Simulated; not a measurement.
# k-point convergence of GW for ZrS3 (layers cut from the bulk crystal)

Aim: the G0W0 gap of ZrS3 (layers cut from the bulk crystal) on a series of meshes, at fixed bands and cutoff.

Method: G0W0 on PBE, plane waves, PAW; PAW set soft_1.

**1. Starting point**

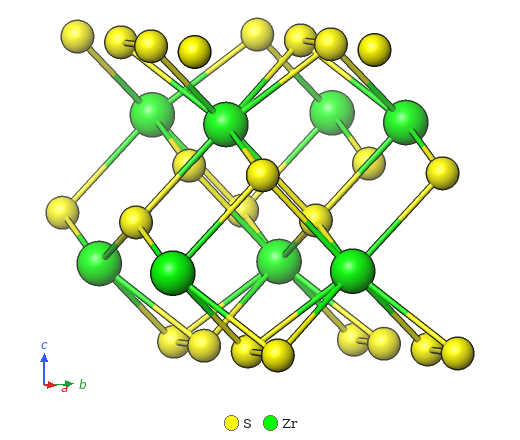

The cell as given, from the side, with the c axis up (sulfur yellow, zirconium green). 2×2×1 cells are drawn. Bonds to atoms that aren't drawn are left out.

The cell holds 8 atoms: 6 S and 2 Zr. Cell: a = 5.109 Å, b = 3.612 Å, c = 35.000 Å, α = 90.0°, β = 90.0°, γ = 90.0°. It derives from ZrS3. Vacuum lies along c.

The structure was relaxed with PBE-D3(BJ). The runs that relaxed it are not among those shown. The Coulomb interaction is cut off across the vacuum.

**2. The 2×2×1 mesh**

G0W0 replaces the xc potential by the self-energy, built once from these orbitals. Only a window of levels is corrected, while the sums run over the empty bands that the input names. This step takes PAW set soft_1 files.

input.yaml reads:

```yaml
crystal:
  lattice:
    - [5.1089150974, 0.0, 0.0]
    - [0.0, 3.6117255699, 0.0]
    - [0.0, 0.0, 35.0]
  atoms:
    - { symbol: S, position: [0.8797050405, 0.75, 0.4157872515] }
    - { symbol: S, position: [0.4714491674, 0.75, 0.4158064238] }
    - { symbol: Zr, position: [0.6756376397, 0.25, 0.4605983688] }
    - { symbol: S, position: [0.175629567, 0.25, 0.4859499107] }
    - { symbol: S, position: [0.675641243, 0.75, 0.5140500893] }
    - { symbol: Zr, position: [0.1756331703, 0.75, 0.5394016312] }
    - { symbol: S, position: [0.3798216426, 0.25, 0.5841935762] }
    - { symbol: S, position: [0.9715657695, 0.25, 0.5842127485] }
  periodic: [true, true, false]
kpoints:
  mp_grid: { grid: [2, 2, 1] }
hamiltonian:
  xc: pbe
  pseudopotentials: { kind: paw, paw: { folder: soft_1 } }
scf:
  occupations: { method: fixed }
gw:
  n_empty_bands: 205
  ecut_chi: 27.0
  qp_bands: [v2, c2]
  qp_kpoints: band_edges
  screening: { model: contour_deformation }
```

Launch:

```sh
dft run input.yaml --threads 4 --pin off --max-ram 17510MiB --backend cpu --events-out ev --progress --plain --runs-dir out
```

Numbers of over 12 decimals in the logs are rounded to 6 here.

Log:

```text
Engine: dft, aarch64-unknown-linux-gnu
Pseudopotentials: kind: paw
Pseudopotential: S, paw, valence charge 6, recommended cutoff 420 eV (normal), soft_1/S.paw
Pseudopotential: Zr, paw, valence charge 12, recommended cutoff 420 eV (normal), soft_1/Zr.paw
Functional definition: PBE
  parameter kappa = 0.804
  parameter beta = 0.066725
  exchange = pbe_x(kappa = kappa, mu = beta*pi^2/3)
  correlation = pbe_c(beta = beta)
Crystal: 8 atoms, lattice volume = 645.820 Å³
Basis set: ecut = 420 eV, 12585 PW (Γ)
Bands: 38, of which v1, the nominal top of the filled ones, is band 30 counted from 1 (29 counted from 0)
Symmetry: 4 space group operations
Space group: P21/m (ITA 11), of the structure as read, at distance tolerance 8.6e-5 Å
k-points: 4
Non-local potential: S, projectors of the file, l = 0: 2, l = 1: 2, l = 2: 1
Non-local potential: Zr, projectors of the file, l = 0: 3, l = 1: 2, l = 2: 2, l = 3: 1
PAW form: soft (Blöchl's): semilocal exchange-correlation on the pseudo side does not see the compensation charge
PAW one-centre angular grid: S, 110 points (default); XC on 64 Gauss nodes
PAW one-centre angular grid: Zr, 590 points (default); XC on 64 Gauss nodes
Initial density: superposition of atomic densities (neutral atoms: chi_scale 0, normalization atom)
Initial wavefunctions: pseudopotential atomic-orbital guess
Functional: x = pbe(κ = 0.804, μ = 0.219515), c = pbe(β = 0.066725)
SCF iter   1: F=—  HF=-13790.493152 eV  |F-HF|=—  |Δ(HF+E_count)|=         —  Δρ=2.39e-2  dr2=5.52e0  ethr=3.10e-3  ⟨swp⟩=7.2  Hψ=823  notcnv=0  defer=23
preconditioner: auto → Resta (q_TF=auto, 1.836 Å⁻¹)  ε∞=2.2  [insulator: Δε(μ)=1.434 eV  Ē_g=8.855 eV  n_scr=64 (ndim 8)  ℏωp=9.7 eV  f_vac=0.718  ε∞_Penn≈2.2  vacuum switching on, ρ_ref=5.7e-3 e/Å³]
SCF iter   2: F=—  HF=-13789.035568 eV  |F-HF|=—  |Δ(HF+E_count)|=    1.46e0  Δρ=1.03e-2  dr2=5.55e-1  ethr=3.10e-3  ⟨swp⟩=4.8  Hψ=438  notcnv=0  defer=22
SCF iter   3: F=—  HF=-13788.975035 eV  |F-HF|=—  |Δ(HF+E_count)|=   6.05e-2  Δρ=4.52e-3  dr2=1.31e-1  ethr=9.25e-4  ⟨swp⟩=3.5  Hψ=240  notcnv=0  defer=24
SCF iter   4: F=—  HF=-13788.979099 eV  |F-HF|=—  |Δ(HF+E_count)|=   4.06e-3  Δρ=1.61e-3  dr2=5.96e-2  ethr=2.19e-4  ⟨swp⟩=3.8  Hψ=297  notcnv=0  defer=24
SCF iter   5: F=—  HF=-13788.973391 eV  |F-HF|=—  |Δ(HF+E_count)|=   5.71e-3  Δρ=7.01e-4  dr2=6.78e-3  ethr=9.93e-5  ⟨swp⟩=4.2  Hψ=278  notcnv=0  defer=24
SCF iter   6: F=—  HF=-13788.973073 eV  |F-HF|=—  |Δ(HF+E_count)|=   3.18e-4  Δρ=2.19e-4  dr2=2.61e-4  ethr=1.13e-5  ⟨swp⟩=3.8  Hψ=253  notcnv=0  defer=24
SCF iter   7: F=—  HF=-13788.973249 eV  |F-HF|=—  |Δ(HF+E_count)|=   1.76e-4  Δρ=5.15e-5  dr2=1.31e-5  ethr=4.36e-7  ⟨swp⟩=3.5  Hψ=367  notcnv=0  defer=24
SCF iter   8: F=—  HF=-13788.973252 eV  |F-HF|=—  |Δ(HF+E_count)|=   2.75e-6  Δρ=1.71e-5  dr2=1.45e-6  ethr=2.19e-8  ⟨swp⟩=3.0  Hψ=313  notcnv=0  defer=24
SCF iter   9: F=—  HF=-13788.973252 eV  |F-HF|=—  |Δ(HF+E_count)|=   2.57e-7  Δρ=3.29e-6  dr2=1.26e-7  ethr=2.42e-9  ⟨swp⟩=3.5  Hψ=327  notcnv=0  defer=24
SCF iter  10: F=-13788.973252 eV  HF=-13788.973252 eV  |F-HF|=6.71e-9  |Δ(HF+E_count)|=   5.36e-9  Δρ=1.19e-6  dr2=1.22e-8  ethr=1.67e-10  ⟨swp⟩=19.2  Hψ=875  notcnv=0
SCF 1 converged in 10 iterations: F = -13788.973252 eV  dr2 = 1.22e-8
[...]
NSCF: frozen V_eff on 4 k-points
G₀W₀ screening: q 1/4
[... further progress lines ...]
SCF converged after 10 iterations
Free energy (F): -13788.973252 eV
Harris-Foulkes:  -13788.973252 eV  (|F-HF|=6.71e-9)
Internal energy: -13788.973252 eV  (E = F + TS)
E sigma→0 (E₀):  -13788.973252 eV
Fermi energy:    -6.036491 eV
--- Per-component energies (eV) ---
  E_band       = -1100.567977
  E_kinetic    = 1272.206739
  E_local      = -113370.224103  (includes V_loc(G=0)·N_el)
  E_nonlocal   = 353.528147
  E_hartree    = 55877.825429
  E_xc         = -846.141502
  E_vxc        = -866.008009  (∫ρ·V_xc dr)
  E_paw        = -9578.147173  (= ΣΔE_a)
  E_vpaw       = -245.716204  (= ΣTr[D̂ρ^β])
  E_aug_tail   = -0.000048  (compensation charges beyond the density's cutoff)
  E_ewald      = 52501.979258
  E_smearing   = -0.000000  (= −TS)
  E_closure    = 0.000000  (closes the sum)
  Σ components = -13788.973252   (vs F -13788.973252, Δ=0.00e0)
--- Band table (eV) ---
  k-point 0: bands = [... 26 lower, -6.3108, -6.2699, -6.0431, -6.0365, -4.8827, -4.3724, -2.5195, -2.4837, ... 4 higher]
  k-point 1: bands = [... 26 lower, -7.5649, -7.5649, -6.7159, -6.7159, -2.6393, -2.6393, -2.3676, -2.3676, ... 4 higher]
  k-point 2: bands = [... 26 lower, -6.5787, -6.5784, -6.1490, -6.1487, -4.5208, -4.5202, -4.2794, -4.2791, ... 4 higher]
  k-point 3: bands = [... 26 lower, -7.4843, -7.4843, -6.9137, -6.9137, -4.2033, -4.2033, -2.7370, -2.7370, ... 4 higher]
--- G₀W₀: contour deformation, 6 samples at zero and on the imaginary axis and 1 off it, 4 q-points, 205 empty bands' worth ---
  eigenvalues of the whole cell's RPA ε∞ on this k-mesh (on a slab, of 1 + 4πα/V) = 1.2069, 3.1670, 4.9641; static W/v taken at q = 0 is 0.404456
  bands read: the sum over 235 bands ends inside a degenerate multiplet in 2 slots, whose members it reads at an even weight; the widest, k=1: bands 235 to 236 (counted from 1) at 1/2 each
  gw.qp_kpoints: band_edges: 4 of 4 stored k-points solved, in 1 pass; an edge of the gap read off the rows below is read off those points alone
  `?` marks the rows in doubt; gw_qp.tsv's column doubts and the gw_qp event give each row's grounds
    ik  band        ε_KS         Σx   Σc(E_QP)       V_xc       Z   E_QP_lin       E_QP  E_QP is
     0    29     -6.0431   -18.7655     2.9328   -16.0707  0.7345    -5.8069    -5.8050  root
     0    30     -6.0365   -18.3175     2.4843   -16.0634  0.7361    -5.8080    -5.8063  root
     0    31     -4.8827    -9.0708    -4.2041   -14.1670  0.7422    -3.9426    -3.9905  root
     0    32     -4.3724    -9.5226    -4.5668   -15.0821  0.7314    -3.3067    -3.3796  root
     1    29     -6.7159   -17.8694     2.6424   -15.3631  0.7223    -6.5805    -6.5798  root
     1    30     -6.7159   -17.8694     2.6424   -15.3631  0.7223    -6.5805    -6.5798  root
     1    31     -2.6393   -10.4235    -4.6124   -16.1223  0.7351    -1.4388    -1.5529  root ?
     1    32     -2.6393   -10.4235    -4.6124   -16.1223  0.7351    -1.4388    -1.5529  root ?
     2    29     -6.1490   -18.3713     2.7110   -15.8756  0.7282    -5.9353    -5.9338  root
     2    30     -6.1487   -18.3710     2.7111   -15.8755  0.7282    -5.9347    -5.9332  root
     2    31     -4.5208    -9.6339    -4.0572   -14.6309  0.7341    -3.5228    -3.5810  root
     2    32     -4.5202    -9.6338    -4.0583   -14.6317  0.7341    -3.5225    -3.5806  root
     3    29     -6.9137   -17.6878     2.7001   -15.0777  0.7202    -6.8240    -6.8236  root
     3    30     -6.9137   -17.6878     2.7001   -15.0777  0.7202    -6.8240    -6.8236  root
     3    31     -4.2033    -9.6575    -3.8129   -14.4820  0.7278    -3.1072    -3.1917  root
     3    32     -4.2033    -9.6575    -3.8129   -14.4820  0.7278    -3.1072    -3.1917  root
```

The job ended after 23 s (4 threads of Arm Neoverse V2, shared host; peak memory 1.9 GiB).

The column dr2 measures how far the density is from self-consistency, as an energy; F and HF (Harris–Foulkes) agree once it is small.

Numbers from this step:

| Item | Value |
| --- | --- |
| bands summed | 235 |
| plane waves in the screening matrix | 219 |
| q-points in the mesh | 4 |
| G0W0 gap on the mesh | 1.814 eV |
| k of the valence top | 0, 0, 0 |
| k of the conduction bottom | 0, 0, 0 |
| starting gap on the mesh | 1.154 eV |
| Z at the valence top | 0.7345 |
| Z at the conduction bottom | 0.7422 |
| least direct G0W0 gap on the computed points | 1.814 eV |

The gap on the mesh goes from 1.15 eV to 1.81 eV, a correction of +0.66 eV. Between the two edge states, bare exchange in place of the xc potential would open the gap by 7.79 eV, and correlation takes back 7.14 eV.

**3. The 2×4×1 mesh**

Only the mesh changes. It samples the long-range screening, which converges on its own terms.

Edit input.yaml of step 2 so:

```diff
@@ -16,3 +16,3 @@
 kpoints:
-  mp_grid: { grid: [2, 2, 1] }
+  mp_grid: { grid: [2, 4, 1] }
 hamiltonian:
```

Log:

```text
[...]
Crystal: 8 atoms, lattice volume = 645.820 Å³
Basis set: ecut = 420 eV, 12585 PW (Γ)
Bands: 38, of which v1, the nominal top of the filled ones, is band 30 counted from 1 (29 counted from 0)
Symmetry: 4 space group operations
[...]
k-points: 6 of 8
[...]
SCF iter   1: F=—  HF=-13791.051569 eV  |F-HF|=—  |Δ(HF+E_count)|=         —  Δρ=2.30e-2  dr2=5.08e0  ethr=3.10e-3  ⟨swp⟩=7.5  Hψ=1289  notcnv=0  defer=35
[...]
SCF iter   9: F=-13789.652408 eV  HF=-13789.652408 eV  |F-HF|=2.70e-8  |Δ(HF+E_count)|=   7.28e-7  Δρ=2.10e-6  dr2=3.33e-8  ethr=1.67e-10  ⟨swp⟩=17.7  Hψ=1592  notcnv=0
SCF 1 converged in 9 iterations: F = -13789.652408 eV  dr2 = 3.33e-8
[...]
NSCF: frozen V_eff on 6 k-points
G₀W₀ screening: q 1/6
[... further progress lines ...]
SCF converged after 9 iterations
Free energy (F): -13789.652408 eV
[...]
Internal energy: -13789.652408 eV  (E = F + TS)
[...]
0    29     -6.0628   -18.4841     2.5341   -16.0570  0.7542    -5.9561    -5.9558  root
     0    30     -6.0392   -18.2705     2.3242   -16.0562  0.7517    -5.9296    -5.9293  root
     0    31     -4.8596    -9.2654    -3.8970   -14.2100  0.7607    -3.7524    -3.8120  root
     0    32     -4.3354    -9.7504    -4.2281   -15.1145  0.7518    -3.1054    -3.1994  root
     1    29     -6.5277   -17.9025     2.4821   -15.3582  0.7356    -6.5899    -6.5897  root
     1    30     -6.5148   -18.1606     2.7469   -15.3161  0.7406    -6.6126    -6.6124  root
     1    31     -3.6412    -9.9897    -4.3822   -15.6164  0.7467    -2.3391    -2.3965  root
     1    32     -3.2861   -10.2756    -4.4434   -15.9572  0.7379    -1.9911    -2.0479  root
     3    29     -6.1376   -18.1506     2.3495   -15.8661  0.7495    -6.0727    -6.0726  root
     3    30     -6.1373   -18.1505     2.3494   -15.8660  0.7495    -6.0724    -6.0723  root
     3    31     -4.4950    -9.6819    -3.8404   -14.6286  0.7511    -3.3118    -3.3887  root
     3    32     -4.4944    -9.6822    -3.8411   -14.6294  0.7511    -3.3114    -3.3882  root
[key lines of the parts left out:]
Fermi energy:    -6.039157 eV
```

Wall time 39 s (4 threads); peak memory 2 GiB.

This step gave:

| Quantity | Value |
| --- | --- |
| bands summed | 235 |
| plane waves in the screening matrix | 219 |
| q-points in the mesh | 8 |
| G0W0 gap on the mesh | 2.117 eV |
| k of the valence top | 0, 0, 0 |
| k of the conduction bottom | 0, 0, 0 |
| starting gap on the mesh | 1.180 eV |
| Z at the valence top | 0.7517 |
| Z at the conduction bottom | 0.7607 |
| least direct G0W0 gap on the computed points | 2.117 eV |

Against the run with 2×2×1 mesh, 205 empty bands, screening to 27 eV, PAW set soft_1 files, the gap moves by +0.30 eV, while the start moved by +0.03 eV.

**4. The 4×4×1 mesh**

Edit input.yaml of step 3 so:

```diff
@@ -16,3 +16,3 @@
 kpoints:
-  mp_grid: { grid: [2, 4, 1] }
+  mp_grid: { grid: [4, 4, 1] }
 hamiltonian:
```

Log:

```text
[...]
Crystal: 8 atoms, lattice volume = 645.820 Å³
Basis set: ecut = 420 eV, 12585 PW (Γ)
Bands: 38, of which v1, the nominal top of the filled ones, is band 30 counted from 1 (29 counted from 0)
Symmetry: 4 space group operations
[...]
k-points: 9 of 16
[...]
3    31     -4.6105    -9.5922    -3.9026   -14.6518  0.7573    -3.4012    -3.4535  root
     3    32     -4.3390    -9.8543    -4.1050   -15.1857  0.7524    -3.0527    -3.1126  root
     6    29     -6.1563   -18.2181     2.3479   -15.8701  0.7498    -6.1564    -6.1565  root
     6    30     -6.1559   -18.2181     2.3478   -15.8700  0.7498    -6.1561    -6.1562  root
     6    31     -4.5118    -9.8402    -3.6139   -14.6259  0.7555    -3.2872    -3.3400  root
     6    32     -4.5111    -9.8402    -3.6147   -14.6266  0.7555    -3.2866    -3.3394  root
[key lines of the parts left out:]
SCF converged after 10 iterations
Free energy (F): -13789.871931 eV
Fermi energy:    -5.958417 eV
```

Run time: 69 s. Hardware: 4 threads; peak memory 2 GiB.

This step gave:

```yaml
bands_summed: 235
plane_waves_in_the_screening_matrix: 219
g0w0_gap_on_the_mesh: 2.110 eV
k_of_the_valence_top: 0.25, 0, 0
k_of_the_conduction_bottom: 0, 0, 0
starting_gap_on_the_mesh: 1.093 eV
least_direct_g0w0_gap_on_the_computed_points: 2.149 eV
```

Against the run with 2×4×1 mesh, 205 empty bands, screening to 27 eV, PAW set soft_1 files, the gap moves by −0.007 eV, while the start moved by −0.09 eV. A band edge is found at another k point on this mesh.

**5. The 4×6×1 mesh**

Edit input.yaml of step 4 so:

```diff
@@ -16,3 +16,3 @@
 kpoints:
-  mp_grid: { grid: [4, 4, 1] }
+  mp_grid: { grid: [4, 6, 1] }
 hamiltonian:
```

Log:

```text
[...]
Crystal: 8 atoms, lattice volume = 645.820 Å³
Basis set: ecut = 420 eV, 12585 PW (Γ)
Bands: 38, of which v1, the nominal top of the filled ones, is band 30 counted from 1 (29 counted from 0)
Symmetry: 4 space group operations
[...]
k-points: 12 of 24
[...]
1    32     -3.6826   -10.2606    -4.0934   -15.6230  0.7495    -2.3456    -2.4136  root
[...]
9    29     -6.5578   -17.7742     2.3077   -15.3881  0.7501    -6.6363    -6.6361  root
     9    30     -6.5578   -17.7742     2.3077   -15.3881  0.7501    -6.6363    -6.6361  root
     9    31     -4.3764   -10.0095    -3.3141   -14.5229  0.7600    -3.1269    -3.1771  root
     9    32     -4.3759   -10.0100    -3.3139   -14.5232  0.7600    -3.1264    -3.1767  root
[key lines of the parts left out:]
SCF converged after 9 iterations
Free energy (F): -13789.901820 eV
Fermi energy:    -5.966777 eV
```

The job ended after 2.3 min (4 threads; peak memory 2.2 GiB).

Numbers from this step:

- bands summed: 235
- plane waves in the screening matrix: 219
- G0W0 gap on the mesh: 2.221 eV
- k of the valence top: 0.25, 0, 0
- k of the conduction bottom: 0, 0, 0
- starting gap on the mesh: 1.098 eV
- least direct G0W0 gap on the computed points: 2.268 eV

Against the run with 4×4×1 mesh, 205 empty bands, screening to 27 eV, PAW set soft_1 files, the gap moves by +0.11 eV.

**6. The meshes together**

Times are wall times on 4 threads of Arm Neoverse V2, shared host, good to a factor of about two.

| mesh | points | irreducible | start (eV) | G0W0 (eV) | shift (eV) | mean of 1 + 4πα/V (set by the cell height) | time |
| --- | --- | --- | --- | --- | --- | --- | --- |
| 2×2×1 | 4 | 4 | 1.154 | 1.814 | +0.661 | 3.11 | 23 s |
| 2×4×1 | 8 | 6 | 1.180 | 2.117 | +0.938 | 2.65 | 39 s |
| 4×4×1 | 16 | 9 | 1.093 | 2.110 | +1.017 | 2.53 | 69 s |
| 4×6×1 | 24 | 12 | 1.098 | 2.221 | +1.123 | 2.42 | 2.3 min |

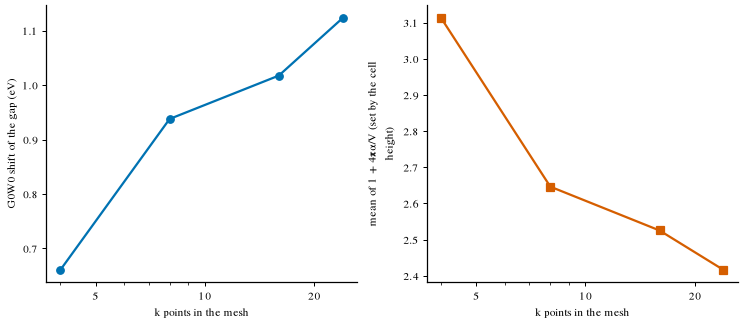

Shift and screening against the mesh.

**7. Summary of results**

| Item | Value |
| --- | --- |
| 2×2×1 | 1.814 eV (shift +0.661) |
| 2×4×1 | 2.117 eV (shift +0.938) |
| 4×4×1 | 2.110 eV (shift +1.017) |
| 4×6×1 | 2.221 eV (shift +1.123) |
| settings | PBE start, 205 empty bands, 27 eV |

What this shows: The shift is +0.66 eV on 2×2×1 and +1.12 eV on 4×6×1; the last step moves it by +0.106 eV. The mean of 1 + 4πα/V (set by the cell height) ranges from 2.42 to 3.11 and ends at 2.42; the coarsest mesh overstates it. The starting gap changes too, by 0.09 eV, since the meshes hold different points and converge the density differently. From 4 to 24 points the time grows 5.9-fold. Bands and cutoff are modest here, so the values stand off the basis limit. Mesh or cutoff lie under what a gap needs, so these runs test behaviour and cost; their gaps are not to be quoted. The mesh in the plane is coarse for a sheet; gap and any exciton binding can still move on denser ones. The many-body steps are scalar-relativistic: spin-orbit coupling is not in them.

[Paths, hosts, dates, memory and timing lines, banners, echoed tables and standing remarks are left out of the program output.]

[Logs are printed without paths, hosts, clocks, repeated set-up lines and the standing remarks that a program may print on its own settings, such as how far it seeks lower states.]

[Runs of the session that timed out or met a known fault of the program may be left out.]

[Cells called generated may have been cut or substituted from an entry of the Crystallography Open Database or the Materials Project.]

[Hosts, paths, dates, database ids (printed as entryN), source tags and the programs' standing remarks are cut or masked in the printed files.]
